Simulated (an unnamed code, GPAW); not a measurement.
**CdF2 (model structure): second-harmonic generation and kin**

How strongly does CdF2 (model structure) double the frequency of light? The structure is a model built here, which may or may not match a known phase. The cell is first relaxed with the unnamed code.

Calculated with GPAW 26.7.0; DFT, PBE, plane-wave PAW (GPAW data sets), scalar-relativistic, independent-particle second-harmonic generation.

### Step 1. The structure

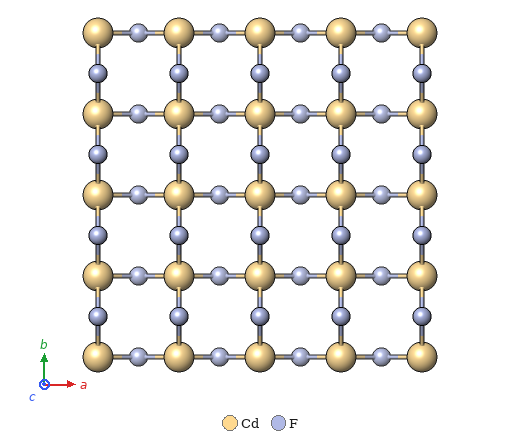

The starting structure, seen from above (cadmium orange, fluorine light blue). 4×4×1 cells are drawn. Some periodic images of atoms are drawn too.

The cell holds 3 atoms: 1 Cd and 2 F. Its edges and angles: a = 3.128 Å, b = 3.128 Å, c = 28.211 Å, α = 90.0°, β = 90.0°, γ = 90.0°. All Cl replaced by F in a single layer of CdCl2. Vacuum lies along c. The height across the vacuum is the one that the program set for its solve, not the one typed.

### Step 2. Relaxation

The structure was built or cut out here, so it is relaxed before any spectrum is computed.

This step: DFT, PBE, plane-wave PAW, default files, scalar-relativistic, relaxation (unnamed code).

File input.yaml:

```yaml
crystal:
  lattice:
    - [3.12810118, 0.0, 0.0]
    - [0.0, 3.12810118, 0.0]
    - [0.0, 0.0, 18.87485745]
  atoms:
    - { symbol: Cd, position: [0.0, 0.0, 0.5] }
    - { symbol: F, position: [0.5, 0.0, 0.44157016] }
    - { symbol: F, position: [0.0, 0.5, 0.55842984] }
  periodic: [true, true, false]
kpoints:
  mp_grid: { grid: [7, 7, 1] }
scf:
  occupations: { method: fermi_dirac, width: 0.05 }
hamiltonian:
  xc: pbe
output:
  forces: true
  stress: true
relax:
  f_tol: 0.02
  max_steps: 50
  cell: {}
```

Run with:

```console
> dft run input.yaml --threads 1 --pin off --max-ram 4096MiB --backend cpu --events-out ev --progress --plain --runs-dir out
```

Numbers of over 12 decimals in the logs are rounded to 6 here.

The program printed:

```text
[...]
--- Relaxed structure (13 steps of the walk, 13 accepted, 4 SCFs on fresh bases) ---
  F+E_penalty+E_count = -9871.50708530 eV   max|allowed force component| = 1.375e-3 eV/Å   (the final SCF, on the basis selected at the relaxed cell)
  cell:  # Å, volume = 420.7499 Å³
    - [3.861887, 0, 0]
    - [0, 3.861887, 0.0]
    - [0, 0.0, 28.211420]
  atoms:
    - { symbol: Cd, position: [0, 0, 0.334525] }
    - { symbol: F, position: [0.500000, 0, 0.301332] }
    - { symbol: F, position: [0, 0.500000, 0.367718] }
[key lines of the parts left out:]
SCF converged after 6 iterations
Free energy (F): -9871.507085 eV
Fermi energy:    -6.473575 eV
P = ½ c Tr σ = 0.0129 N/m
```

Wall time 72 s (1 thread of Arm Neoverse V2, shared host); peak memory 0.47 GiB.

With the open boundary the program solves in a cell lengthened to 28.2 Å along the normal; volumes below are of that cell.

Step by step:

```csv
step,energy less that of the first step (eV),largest force component (eV/Å),volume (Å³)
1,0.0000,4.5251,276.05
2,-1.4026,1.2588,303.74
3,-1.6333,0.3303,326.29
4,-1.6527,0.0777,342.06
5,-1.6558,0.0499,339.14
6,-1.6564,0.0001,338.69
7*,-1.8131,0.0069,338.69
8,-1.8888,0.0023,359.68
9,-1.9148,0.0601,391.03
10,-1.9150,0.0193,391.43
11,-1.9149,0.0002,391.59
12*,-1.9861,0.0001,391.59
13,-1.9943,0.0237,413.59
14,-1.9924,0.0004,417.28
15*,-2.0088,0.0003,417.28
16,-2.0078,0.0014,420.75
17*,-2.0093,0.0014,420.75
```

Relaxation steps marked * repeat the geometry before them on a plane-wave basis chosen anew for their cell, so energy and pressure can jump there.

The run keeps the 8 symmetry operations that it works with, so distortions that break them were not tested.

```
cell as run  before  after   change
      a (Å)   3.128  3.862  +23.5 %
      b (Å)   3.128  3.862  +23.5 %
```

The atoms that moved most (Å, along periodic axes as changes of fractional coordinates times the final cell, across vacuum about the mean position):

```
atom     dx     dy      dz  length
  F3  0.000  0.000  -0.166   0.166
  F2  0.000  0.000   0.166   0.166
```

The relaxed structure:

```xyz
3
Lattice="3.8619 0.0000 0.0000 0.0000 3.8619 0.0000 0.0000 0.0000 28.2114" Properties=species:S:1:pos:R:3
Cd    0.0000    0.0000    9.4374
F     1.9309    0.0000    8.5010
F     0.0000    1.9309   10.3738
```

The relaxation ends with a largest force component of 0.0014 eV/Å.

### Step 3. Ground state

First the ground state: is it a metal or has it a gap?

This step: DFT, PBE, plane-wave PAW (GPAW data sets), scalar-relativistic, ground state (GPAW 26.7.0).

The cell differs from the one that the last finished run ended in (c 28.211 → 18.875 Å).

File gs.py:

```python
from ase import Atoms
from ase.dft.bandgap import bandgap
from gpaw import GPAW, PW, FermiDirac

atoms = Atoms(['Cd', 'F', 'F'],
              cell=[[3.861886697500, 0.000000000000, 0.000000000000],
                    [0.000000000000, 3.861886697500, 0.000000000000],
                    [0.000000000000, 0.000000000000, 18.874857450000]],
              scaled_positions=[[1.000000000000, 1.000000000000, 0.500000000000],
                                [0.500000000000, 0.000000000000, 0.450388016400],
                                [0.000000000000, 0.500000000000, 0.549611983600]],
              pbc=[True, True, False])
atoms.calc = GPAW(mode=PW(500), xc='PBE', kpts={'size': (6, 6, 1), 'gamma': True},
                  occupations=FermiDirac(0.05), maxiter=150, txt='gs.txt')
print('energy (eV)', atoms.get_potential_energy())
print('Fermi level (eV)', atoms.calc.get_fermi_level())
print('valence electrons', atoms.calc.get_number_of_electrons())
print('gap (eV)', bandgap(atoms.calc, output=None)[0])
print('direct gap (eV)', bandgap(atoms.calc, direct=True, output=None)[0])
atoms.calc.write('gs.gpw')
```

Run with:

```console
> OMP_NUM_THREADS=1 python gs.py
```

The program printed:

```text
__  _  _
 | _ |_)|_||  |
 |__||  | ||/\| - 26.7.0

Versions:
  Python: 3.12.14
  ASE:    3.29.0
  Numpy:  2.5.5
  Scipy:  1.18.1
  Libxc:  7.0.0

Input parameters:
  mode=PW(ecut=500.0),
  kpts=MonkhorstPack(size=(6, 6, 1), gamma=True),
  maxiter=150,
  occupations=Occupations(name='fermi-dirac', width=0.05, fixmagmom=False),
  xc=XC(name='PBE')

Diagonalizing LCAO Hamiltonian
Converting LCAO to pw mode
   .--------.
[...]
|         15 |         1.244 |     0.000 |
|         16 |         1.877 |     0.000 |

Gap: 3.783 eV
Transition (v -> c):
  (s=0, k=2, n=12, [0.17, 0.17, 0.00]) -> (s=0, k=0, n=13, [0.00, 0.00, 0.00])
Direct/indirect transitions are different
Direct gap: 3.922 eV
Transition at: (s=0, k=0, n=12, [0.00, 0.00, 0.00])
vacuum-level: 1.442  # V

--- standard output ---
energy (eV) -10.141211
Fermi level (eV) -5.721239
valence electrons 26.0
gap (eV) 3.782828
direct gap (eV) 3.921795
[key lines of the parts left out:]
Converged in 9 steps
Free energy:     -10.141211
dipole moment: (0.933681, 0.933681, -0.000041)  # |e|*Ang
```

This step gave:

```
energy                 : -10.14 eV
Fermi energy           : -5.721 eV
gap on the k-mesh      : 3.783 eV
direct gap on the mesh : 3.922 eV
electrons              : 26
```

There is a gap, 3.78 eV on this mesh (points off the mesh can give less).

### Step 4. Momentum matrix elements

First the matrix elements, on the mesh without point-group folding.

This step: DFT, PBE, plane-wave PAW (GPAW data sets), scalar-relativistic, bands at fixed density, momentum matrix elements (GPAW 26.7.0).

File nlo.py:

```python
from ase.dft.bandgap import bandgap
from gpaw import GPAW, FermiDirac
from gpaw.nlopt.matrixel import make_nlodata

calc = GPAW('gs.gpw').fixed_density(kpts={'size': (13, 13, 1), 'gamma': True}, nbands=35, convergence={'bands': 29},
                                    occupations=FermiDirac(0.001), symmetry={'point_group': False, 'time_reversal': True}, txt='nlo.txt')
print('gap (eV)', bandgap(calc, output=None)[0])
print('direct gap (eV)', bandgap(calc, direct=True, output=None)[0])
print('top band over the Fermi level (eV)', min(calc.get_eigenvalues(kpt=k)[28] for k in range(len(calc.get_ibz_k_points()))) - calc.get_fermi_level())
calc.write('nlo.gpw', mode='all')
make_nlodata('nlo.gpw', ni=1, nf=29).write('mml.npz')
```

Run with:

```console
> OMP_NUM_THREADS=1 python nlo.py
```

The program printed:

```text
Diagonalizing LCAO Hamiltonian
Converting LCAO to pw mode
convergence criteria:
- Maximum integral of absolute [eigenst]ate change: 4e-08 eV^2 / valence electron
maximum number of iterations: 150

SCF iterations
|iter     |      energy | eigst |  dens |
|iter:   1||             | +2.85 |       |
|iter:   2||             | +1.58 |       |
|iter:   3||             | +0.43 |       |
[...]
|iter:   9||             | -6.61 |       |
|iter:  10||             | -7.37 |       |
|iter:  11||             | -8.12c|       |
SCF steps: 11
  __  _  _
 | _ |_)|_||  |
[...]
Versions:
  Python: 3.12.14
  ASE:    3.29.0
  Numpy:  2.5.5
  Scipy:  1.18.1
  Libxc:  7.0.0

Input parameters:
  mode=PW(ecut=500.0),
  convergence={'bands': 29},
  gpts=array([20, 20, 98]),
  kpts=MonkhorstPack(size=(13, 13, 1), gamma=True),
  maxiter=150,
  nbands=35,
  occupations=Occupations(name='fermi-dirac', width=0.001, fixmagmom=False),
  parallel={},
  symmetry=Symmetry(point_group=False),
  xc=XC(name='PBE')

--- standard output ---
gap (eV) 3.784340
direct gap (eV) 3.921795
top band over the Fermi level (eV) 12.806819
Calculating momentum matrix elements for spin channel 0.
```

### Step 5. Second-harmonic generation

χ(2) couples two photons to one and vanishes in a crystal with a centre of inversion.

This step: DFT, PBE, plane-wave PAW (GPAW data sets), scalar-relativistic, independent-particle second-harmonic generation (GPAW 26.7.0).

File shg.py:

```python
import numpy as np
from gpaw.mpi import world
from gpaw.nlopt.basic import NLOData
from gpaw.nlopt.shg import get_shg

nlodata = NLOData.load('mml.npz', comm=world)
w = np.linspace(0.05, 6, 121)
for pol in ['xxz', 'zxx']:
    x = get_shg(nlodata, freqs=w, eta=0.05, pol=pol, eshift=0, gauge='lg', out_name=f'shg_{pol}.npy')
    np.savetxt(f'shg_{pol}.txt', np.c_[w, x[1].real * 1e12, x[1].imag * 1e12], fmt='%.5g', header='eV, Re and Im chi(2) in pm/V')
```

Run with:

```console
> OMP_NUM_THREADS=1 python shg.py
```

The program printed:

```text

--- standard output ---
Calculating SHG spectrum (in 1 cores).
Calculation in the lg gauge for element xxz.

Calculating SHG spectrum (in 1 cores).
Calculation in the lg gauge for element zxx.
```

Read-outs, printed or worked out from the files:

- largest chi(2) component at low energy: 1.617 nm pm/V
- largest chi(2) at a resonance: 22.50 nm pm/V

The |χ(2)(−2ω;ω,ω)| by pump photon energy; values in nm pm/V:

```
pump photon energy (eV)   xxz    zxx
                   0.25  1.63  0.623
                   0.50  1.69  0.659
                   0.75  1.80  0.725
                   1.00  1.96  0.832
                   1.25  2.22   1.00
                   1.50  2.64   1.28
                   1.75  3.41   1.74
                   2.00  6.10   6.39
                   2.25  4.71   6.56
                   2.50  10.8   3.21
                   2.75  9.95   2.79
                   3.00  10.1   3.50
                   3.25  13.2   3.94
                   3.50  17.7   4.81
                   3.75  9.42   4.93
                   4.00  1.70   2.41
                   4.25  5.72   15.6
                   4.50  4.08   15.2
                   4.75  7.92   9.12
                   5.00  11.8   16.5
                   5.25  3.53   11.2
                   5.50  3.65   8.72
                   5.75  12.2   5.74
                   6.00  3.20   3.66
```

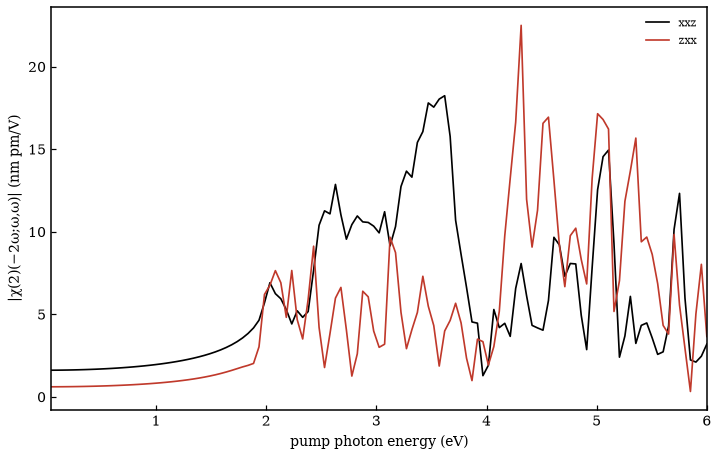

|χ(2)(−2ω;ω,ω)|, plotted against pump photon energy.

### Step 6. What came out

```
largest chi(2) component at low energy (second-harmonic generation, xxz) : 1.62 nm pm/V
```

**Reading.** The largest component at low energy is 1.62 nm pm/V; the highest resonance of the components run reaches 23 nm pm/V on the program's fine grid, a height that hangs on mesh and broadening. Heights and fine structure depend on the k-mesh and the broadening typed. These are independent-particle sums without local fields or excitons, and a gap that is too small makes χ(2) too large. The scripts print values over the cell's volume; the tables give them times the cell height, 1.89 nm. Far below the gap xxz and zxx should agree (Kleinman symmetry); they don't here, so these values are doubtful. Besides steps told in other documents, this task had 1 run with a known fault of program or setting; those not told in a step above aren't shown.

[Machine, clock and banner lines and Python warnings are left out of the logs.]

[Logs are printed without paths, hosts, clocks, repeated set-up lines and the standing remarks that a program may print on its own settings, such as how far it seeks lower states.]

[Hosts, paths, dates, database ids (printed as entryN), source tags and the programs' standing remarks are cut or masked in the printed files.]
